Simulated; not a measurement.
# C₇H₁₃FHfN₂: one molecule under many settings

How do the results and run time of C₇H₁₃FHfN₂ respond when the settings are drawn wide?

Method: the settings change from run to run; program: unnamed code, Gaussian basis.

**1. The molecule**

An earlier PBE0-D4 in a triple-zeta def2 set relaxation fixed the geometry. Hf takes a core potential in def2 sets; no spin-orbit term is included.

SMILES `CC[C@@]12[C@H]3[C@H]4[C@H]5[C@@H]1[Hf]4532([NH2])([NH2])[F]`, 24 atoms, charge 0, spin multiplicity 1.

Atoms are counted from 1 here; the program's logs count them from 0.

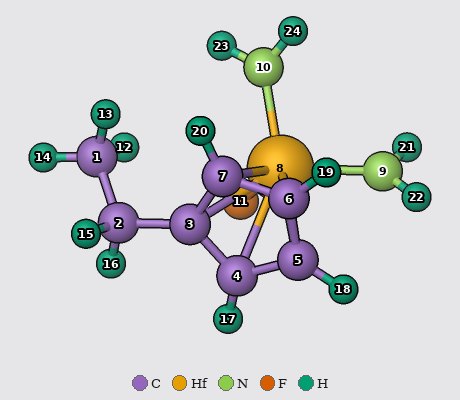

The geometry (carbon purple, hafnium amber, nitrogen green, fluorine orange, hydrogen teal); atoms are numbered from 1 in the order of the file.

**2. PBE0/def2-TZVPD**

Options: D4 dispersion.

Contents of in.yaml:

```yaml
crystal:
  periodic: [false, false, false]
  atoms:
    - {symbol: C, position_ang: [-0.322251, 1.953676, -1.896028]}
    - {symbol: C, position_ang: [-1.453665, 0.977566, -1.601586]}
    - {symbol: C, position_ang: [-1.269964, 0.165777, -0.355653]}
    - {symbol: C, position_ang: [-1.435293, -1.233380, -0.243755]}
    - {symbol: C, position_ang: [-1.220336, -1.609848, 1.096124]}
    - {symbol: C, position_ang: [-0.923612, -0.442479, 1.831652]}
    - {symbol: C, position_ang: [-0.952206, 0.651825, 0.939500]}
    - {symbol: Hf, position_ang: [1.025720, -0.706440, 0.248296]}
    - {symbol: N, position_ang: [1.787878, -2.126753, 1.500020]}
    - {symbol: N, position_ang: [2.348164, 0.823970, 0.548403]}
    - {symbol: F, position_ang: [1.384132, -1.156509, -1.601719]}
    - {symbol: H, position_ang: [0.607750, 1.420134, -2.110547]}
    - {symbol: H, position_ang: [-0.144042, 2.627563, -1.054782]}
    - {symbol: H, position_ang: [-0.556461, 2.566617, -2.768959]}
    - {symbol: H, position_ang: [-2.395787, 1.531448, -1.516899]}
    - {symbol: H, position_ang: [-1.575495, 0.295079, -2.446608]}
    - {symbol: H, position_ang: [-1.652051, -1.900027, -1.066783]}
    - {symbol: H, position_ang: [-1.259008, -2.616261, 1.486003]}
    - {symbol: H, position_ang: [-0.695959, -0.395010, 2.886749]}
    - {symbol: H, position_ang: [-0.762532, 1.682610, 1.200377]}
    - {symbol: H, position_ang: [2.771729, -2.361786, 1.462152]}
    - {symbol: H, position_ang: [1.331886, -2.744972, 2.151399]}
    - {symbol: H, position_ang: [2.582931, 1.544237, -0.120232]}
    - {symbol: H, position_ang: [2.778470, 1.052952, 1.432885]}
basis:
  gaussian: {orbitals: def2-TZVPD}
hamiltonian: {xc: {name: PBE0}, dispersion: d4}
output: {forces: true}
```

Launch:

```sh
$ dft run in.yaml --threads 4 --pin off --events-out ev --progress --plain --max-ram 66560MiB --backend cuda --devices 0, --max-vram 37GiB
```

Standard output, cut to the lines that bear on the results:

```text
Functional definition: PBE0
  name "PBE0"
  cite "Adamo & Barone, J. Chem. Phys. 110, 6158 (1999) doi:10.1063/1.478522"
  cite "Perdew, Burke & Ernzerhof, Phys. Rev. Lett. 77, 3865 (1996) doi:10.1103/PhysRevLett.77.3865"
  parent pbe
[...]
2875 factors; their error is unknown
[...]
mean field -14470.19397461 eV, -531.7698203170 hartree, gradient 2.0e-5 eV, S^2 0.000000; 0 other end points of the search recorded, 0 dependent functions left out
[...]
reference -14470.19404168 eV, -531.7698227818 hartree; 45, 45 occupied and 488, 488 virtual orbitals, 2875 factors
Total energy: -14470.77824930 eV, -531.7912920161 hartree
Atom 0 at    -0.322251     1.953676    -1.896028 Å, force    -0.002633    -0.003599     0.003678 eV/Å
Atom 1 at    -1.453665     0.977566    -1.601586 Å, force    -0.002152     0.000793    -0.003435 eV/Å
Atom 2 at    -1.269964     0.165777    -0.355653 Å, force     0.001560     0.001766    -0.002187 eV/Å
Atom 3 at    -1.435293    -1.233380    -0.243755 Å, force     0.002871     0.002024    -0.003454 eV/Å
Atom 4 at    -1.220336    -1.609848     1.096124 Å, force     0.006091     0.000031     0.002116 eV/Å
Atom 5 at    -0.923612    -0.442479     1.831652 Å, force     0.004296    -0.001343    -0.001468 eV/Å
Atom 6 at    -0.952206     0.651825     0.939500 Å, force     0.008044     0.000051    -0.001420 eV/Å
Atom 7 at     1.025720    -0.706440     0.248296 Å, force    -0.052041     0.011391    -0.000935 eV/Å
Atom 8 at     1.787878    -2.126753     1.500020 Å, force    -0.006002     0.014695    -0.018469 eV/Å
Atom 9 at     2.348164     0.823970     0.548403 Å, force    -0.013487    -0.027001     0.000018 eV/Å
Atom 10 at     1.384132    -1.156509    -1.601719 Å, force     0.006406    -0.009872    -0.016873 eV/Å
Atom 11 at     0.607750     1.420134    -2.110547 Å, force     0.002191     0.001172    -0.000829 eV/Å
Atom 12 at    -0.144042     2.627563    -1.054782 Å, force    -0.000927     0.002315    -0.001089 eV/Å
Atom 13 at    -0.556461     2.566617    -2.768959 Å, force     0.001284     0.000070    -0.000483 eV/Å
Atom 14 at    -2.395787     1.531448    -1.516899 Å, force    -0.000125    -0.000377     0.000707 eV/Å
Atom 15 at    -1.575495     0.295079    -2.446608 Å, force    -0.001106    -0.001003     0.000794 eV/Å
Atom 16 at    -1.652051    -1.900027    -1.066783 Å, force    -0.001614    -0.001856    -0.001817 eV/Å
Atom 17 at    -1.259008    -2.616261     1.486003 Å, force    -0.001609    -0.002148     0.002730 eV/Å
Atom 18 at    -0.695959    -0.395010     2.886749 Å, force    -0.003115    -0.000161     0.003654 eV/Å
Atom 19 at    -0.762532     1.682610     1.200377 Å, force    -0.004828     0.003505     0.000401 eV/Å
Atom 20 at     2.771729    -2.361786     1.462152 Å, force     0.014304    -0.018888     0.015558 eV/Å
Atom 21 at     1.331886    -2.744972     2.151399 Å, force     0.007309    -0.015549     0.012423 eV/Å
Atom 22 at     2.582931     1.544237    -0.120232 Å, force     0.013881     0.021011     0.005132 eV/Å
Atom 23 at     2.778470     1.052952     1.432885 Å, force     0.021401     0.022973     0.005248 eV/Å
Dipole moment:    -0.177267     0.205325     0.336723 e Å
```

Run time: 16 s. Hardware: 1 × H100 (card shared with other runs) with 4 threads, shared host.

Largest force 0.053 eV/Å, dipole 2.08 D.

**3. B97/ANO-RCC-VTZP**

Options: high accuracy.

in.yaml, as its differences from that of step 2:

```diff
@@ -28,4 +28,5 @@
 basis:
-  gaussian: {orbitals: def2-TZVPD}
-hamiltonian: {xc: {name: PBE0}, dispersion: d4}
+  gaussian: {orbitals: ANO-RCC-VTZP}
+hamiltonian: {xc: {name: B97}}
+accuracy: high
 output: {forces: true}
```

Launched as before.

Standard output, cut to the lines that bear on the results:

```text
Functional definition: B97
  name "B97"
  cite "Becke, J. Chem. Phys. 107, 8554 (1997) doi:10.1063/1.475007"
[...]
      + integral(e_c_pw_opposite_spin*poly(b97_u_opposite, cos0, cos1, cos2))
11223 factors; integrals over basis functions are off by at most 6.1e-9 eV
[...]
mean field -423537.54845640 eV, -15564.7178217113 hartree, gradient 3.7e-8 eV, S^2 0.000000; 0 other end points of the search recorded, 0 dependent functions left out
[...]
reference -423537.54846365 eV, -15564.7178219776 hartree; 75, 75 occupied and 511, 511 virtual orbitals, 11223 factors
Total energy: -423537.54846365 eV, -15564.7178219776 hartree
Relativity: scalar
Atom 0 at    -0.322251     1.953676    -1.896028 Å, force     0.209326     0.218495    -0.103019 eV/Å
Atom 1 at    -1.453665     0.977566    -1.601586 Å, force    -0.258575    -0.031517    -0.177693 eV/Å
[...]
Atom 14 at    -2.395787     1.531448    -1.516899 Å, force    -0.021326     0.014417    -0.009387 eV/Å
Atom 15 at    -1.575495     0.295079    -2.446608 Å, force    -0.010516     0.002284    -0.019133 eV/Å
Atom 16 at    -1.652051    -1.900027    -1.066783 Å, force    -0.005864     0.002881     0.016319 eV/Å
Atom 17 at    -1.259008    -2.616261     1.486003 Å, force    -0.010330     0.013962    -0.002746 eV/Å
Atom 18 at    -0.695959    -0.395010     2.886749 Å, force    -0.016980     0.000989    -0.010013 eV/Å
Atom 19 at    -0.762532     1.682610     1.200377 Å, force    -0.020963    -0.017242     0.007346 eV/Å
Atom 20 at     2.771729    -2.361786     1.462152 Å, force     0.064776    -0.037928     0.015181 eV/Å
Atom 21 at     1.331886    -2.744972     2.151399 Å, force    -0.015553    -0.046356     0.039331 eV/Å
Atom 22 at     2.582931     1.544237    -0.120232 Å, force     0.026134     0.057117    -0.027763 eV/Å
Atom 23 at     2.778470     1.052952     1.432885 Å, force     0.042552     0.033645     0.049516 eV/Å
Dipole moment:    -0.182637     0.208965     0.355765 e Å
```

It took 3.8 min on 1 × H100 (card shared with other runs) with 4 threads, shared host; peak host memory 4.5 GiB.

Largest force 0.386 eV/Å, dipole 2.17 D.

**4. B97M-V/def2-TZVPP**

in.yaml, as its differences from that of step 3:

```diff
@@ -28,5 +28,4 @@
 basis:
-  gaussian: {orbitals: ANO-RCC-VTZP}
-hamiltonian: {xc: {name: B97}}
-accuracy: high
+  gaussian: {orbitals: def2-TZVPP}
+hamiltonian: {xc: {name: B97M-V}}
 output: {forces: true}
```

Same command.

Standard output, cut to the lines that bear on the results:

```text
Functional definition: B97M-V
  name "B97M-V"
  cite "Mardirossian & Head-Gordon, J. Chem. Phys. 142, 074111 (2015) doi:10.1063/1.4907719"
  cite "Becke, J. Chem. Phys. 107, 8554 (1997) doi:10.1063/1.475007"
  cite "Vydrov & Van Voorhis, J. Chem. Phys. 133, 244103 (2010) doi:10.1063/1.3521275"
  # Of w^i u^j: cxij and so on, Table III.
[...]
  gx(w, u) = cx00 + cx01*u + cx02*u^2 + (cx10 + cx11*u)*w
  gss(w, u) = css00 + css02*u^2 + css10*w + (css32*w^3 + css42*w^4)*u^2
  gos(w, u) = cos00 + cos01*u + cos03*u^3 + cos10*w + cos32*w^3*u^2
[...]
      + integral(e_c_pw_mod_opposite_spin*gos(b97_w_opposite, b97_u_opposite)) + vv10(b, c)
2851 factors; their error is unknown
[...]
mean field -14485.18252334 eV, -532.3206393233 hartree, gradient 5.5e-5 eV, S^2 0.000000; 0 other end points of the search recorded, 0 dependent functions left out
[...]
Atom 14 at    -2.395787     1.531448    -1.516899 Å, force     0.152453    -0.082876    -0.034603 eV/Å
Atom 15 at    -1.575495     0.295079    -2.446608 Å, force     0.007340     0.113192     0.138531 eV/Å
Atom 16 at    -1.652051    -1.900027    -1.066783 Å, force     0.047861     0.134706     0.152132 eV/Å
Atom 17 at    -1.259008    -2.616261     1.486003 Å, force     0.022652     0.199709    -0.075746 eV/Å
Atom 18 at    -0.695959    -0.395010     2.886749 Å, force    -0.040020    -0.010767    -0.210658 eV/Å
Atom 19 at    -0.762532     1.682610     1.200377 Å, force    -0.033082    -0.194232    -0.057751 eV/Å
Atom 20 at     2.771729    -2.361786     1.462152 Å, force    -0.193548    -0.024511     0.072463 eV/Å
Atom 21 at     1.331886    -2.744972     2.151399 Å, force     0.160463     0.069821    -0.110086 eV/Å
Atom 22 at     2.582931     1.544237    -0.120232 Å, force     0.002394    -0.075930     0.187661 eV/Å
Atom 23 at     2.778470     1.052952     1.432885 Å, force    -0.037249     0.044248    -0.201696 eV/Å
Dipole moment:    -0.144582     0.195314     0.331059 e Å
```

It took 13 s on 1 × H100 (card shared with other runs) with 4 threads, shared host.

Largest force 0.253 eV/Å, dipole 1.97 D.

**5. wB97X-V/ANO-RCC-VTZP**

Options: atoms shaken by 0.08 Å.

Contents of in.yaml:

```yaml
crystal:
  periodic: [false, false, false]
  atoms:
    - {symbol: C, position_ang: [-0.273403, 1.994805, -1.870932]}
    - {symbol: C, position_ang: [-1.509425, 1.090672, -1.507778]}
    - {symbol: C, position_ang: [-1.174258, 0.140337, -0.264607]}
    - {symbol: C, position_ang: [-1.384650, -1.341033, -0.206005]}
    - {symbol: C, position_ang: [-1.261057, -1.630384, 1.057698]}
    - {symbol: C, position_ang: [-0.930812, -0.432649, 2.014425]}
    - {symbol: C, position_ang: [-0.961350, 0.630325, 1.010290]}
    - {symbol: Hf, position_ang: [0.980577, -0.734797, 0.275819]}
    - {symbol: N, position_ang: [1.726545, -2.072916, 1.686630]}
    - {symbol: N, position_ang: [2.439540, 0.731727, 0.649038]}
    - {symbol: F, position_ang: [1.362629, -1.102294, -1.758392]}
    - {symbol: H, position_ang: [0.552910, 1.419558, -2.086407]}
    - {symbol: H, position_ang: [-0.137849, 2.772368, -0.985300]}
    - {symbol: H, position_ang: [-0.510023, 2.591127, -2.770621]}
    - {symbol: H, position_ang: [-2.444773, 1.553529, -1.468725]}
    - {symbol: H, position_ang: [-1.658559, 0.250543, -2.510704]}
    - {symbol: H, position_ang: [-1.599616, -1.944979, -1.076025]}
    - {symbol: H, position_ang: [-1.177960, -2.671310, 1.471971]}
    - {symbol: H, position_ang: [-0.649750, -0.525091, 2.868754]}
    - {symbol: H, position_ang: [-0.830867, 1.690762, 1.261982]}
    - {symbol: H, position_ang: [2.656430, -2.380631, 1.510331]}
    - {symbol: H, position_ang: [1.303330, -2.705717, 2.235336]}
    - {symbol: H, position_ang: [2.666545, 1.644598, -0.198618]}
    - {symbol: H, position_ang: [2.715208, 1.221994, 1.491308]}
basis:
  gaussian: {orbitals: ANO-RCC-VTZP}
hamiltonian: {xc: {name: wB97X-V}}
output: {forces: true}
```

Launched as before.

Standard output, cut to the lines that bear on the results:

```text
Functional definition: wB97X-V
  name "wB97X-V"
  cite "Mardirossian & Head-Gordon, Phys. Chem. Chem. Phys. 16, 9904 (2014) doi:10.1039/C3CP54374A"
  cite "Becke, J. Chem. Phys. 107, 8554 (1997) doi:10.1063/1.475007"
  cite "Vydrov & Van Voorhis, J. Chem. Phys. 133, 244103 (2010) doi:10.1063/1.3521275"
[...]
      + integral(e_c_pw_opposite_spin*poly(b97_u_opposite, cos0, cos1)) + vv10(b, c)
4076 factors; their error is unknown
922 factors; integrals over basis functions are off by at most 7.1e-6 eV
[...]
mean field -423528.78600401 eV, -15564.3958075255 hartree, gradient 3.5e-5 eV, S^2 0.000000; 0 other end points of the search recorded, 0 dependent functions left out
[...]
reference -423528.78599928 eV, -15564.3958073514 hartree; 75, 75 occupied and 511, 511 virtual orbitals, 4076 factors
Total energy: -423528.78599928 eV, -15564.3958073514 hartree
Relativity: scalar
[...]
Atom 14 at    -2.444773     1.553529    -1.468725 Å, force    -1.333284     1.024645     0.552598 eV/Å
Atom 15 at    -1.658559     0.250543    -2.510704 Å, force     0.479028     2.478629     2.921825 eV/Å
Atom 16 at    -1.599616    -1.944979    -1.076025 Å, force     0.104761    -0.116749     0.133844 eV/Å
Atom 17 at    -1.177960    -2.671310     1.471971 Å, force    -0.409654     1.008778    -0.454142 eV/Å
Atom 18 at    -0.649750    -0.525091     2.868754 Å, force     3.071171    -0.672030    10.244647 eV/Å
Atom 19 at    -0.830867     1.690762     1.261982 Å, force     0.062560    -0.442548    -0.298043 eV/Å
Atom 20 at     2.656430    -2.380631     1.510331 Å, force     0.945266    -0.138253    -0.013229 eV/Å
Atom 21 at     1.303330    -2.705717     2.235336 Å, force    -1.918527    -2.611216     2.418185 eV/Å
Atom 22 at     2.666545     1.644598    -0.198618 Å, force    -1.084627    -3.937731     3.252395 eV/Å
Atom 23 at     2.715208     1.221994     1.491308 Å, force    -0.024088    -0.330529     0.196226 eV/Å
Dipole moment:    -0.425355     0.194986     0.435075 e Å
```

Wall time 58 s (1 × H100 (card shared with other runs) with 4 threads, shared host); peak host memory 3.2 GiB.

Largest force 16.267 eV/Å, dipole 3.07 D.

(Part 1 of 2 ends here.)

Hardware used for the timed runs behind this: 4 threads (processor not recorded), plus one NVIDIA H100 GPU for 4 of the runs. Some GPUs were shared with other jobs. The program was a development build.
